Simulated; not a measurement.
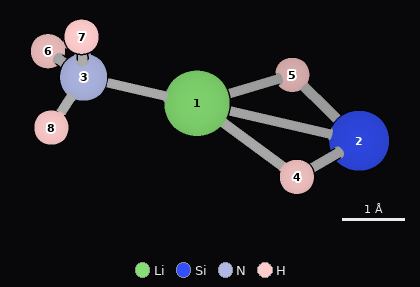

Fig. 1: The input geometry (ball-and-stick view, seen at a tilt; atoms are numbered from 1 in the order of the input). Sticks mark near contacts.

LiSiNH5 (charge +1): single-point calculation

The run: single-point calculation of LiSiNH5, charge +1. Method and program: RKS PBE-D4/def2-TZVPP.

The geometry comes from this level: PBE0-D4/def2-TZVP.

Input
```yaml
crystal:
  periodic: [false, false, false]
  atoms:
    - {symbol: Li, position_ang: [-0.200762, 0.207665, -0.216783]}
    - {symbol: Si, position_ang: [-1.861198, 1.827608, -1.827731]}
    - {symbol: N, position_ang: [0.958098, -0.924146, 0.909837]}
    - {symbol: H, position_ang: [-1.601847, 0.299621, -1.659945]}
    - {symbol: H, position_ang: [-0.798717, 2.065449, -0.712059]}
    - {symbol: H, position_ang: [1.162181, -0.516807, 1.819909]}
    - {symbol: H, position_ang: [1.867564, -1.115600, 0.495069]}
    - {symbol: H, position_ang: [0.560302, -1.839174, 1.110554]}
basis:
  gaussian: {orbitals: def2-TZVPP}
total_charge: 1
hamiltonian: {xc: pbe, dispersion: d4}
```

Machine: 2 threads of Arm Neoverse V1, 23 GiB of memory available, shared host.

Command:
```bash
dft run in.yaml --threads 2 --pin off --events-out ev --progress --plain --max-ram 4352MiB
```

Log
```
Functional definition: PBE
  name "PBE"
  cite "Perdew, Burke & Ernzerhof, Phys. Rev. Lett. 77, 3865 (1996) doi:10.1103/PhysRevLett.77.3865"
  parent pbe
  parameter kappa = 0.804
  parameter beta = 0.06672455060314922
  exchange = pbe_x(kappa = kappa, mu = beta*pi^2/3)
  correlation = pbe_c(beta = beta)
883 factors; their error is unknown
mean field evaluation 1: about -9623.9087 eV, gradient 9.8e1 eV
mean field evaluation 2: about -9544.9213 eV, gradient 1.4e2 eV
mean field evaluation 4: about -9640.5481 eV, gradient 2.2e1 eV
mean field evaluation 8: about -9641.5521 eV, gradient 2.5e-1 eV
mean field evaluation 16: about -9641.5303 eV, gradient 6.3e-5 eV
mean field -9641.53034990 eV, -354.3197050947 hartree, gradient 7.5e-5 eV, S^2 0.000000; 0 other end points of the search recorded, 0 dependent functions left out
reference -9641.53039477 eV, -354.3197067438 hartree; 14, 14 occupied and 148, 148 virtual orbitals, 883 factors
Total energy: -9641.60028664 eV, -354.3222752228 hartree
```

Results in brief

| quantity | value |
| --- | --- |
| outcome | converged |
| total energy | −9641.6003 eV |
| mean-field energy | −9641.5304 eV |
| dispersion energy | −0.0699 eV |
| SCF solution under orbital rotations | stable |
| wall time | 1.4 s (CPU time 2.5 s) |
| peak memory | 0.15 GiB |
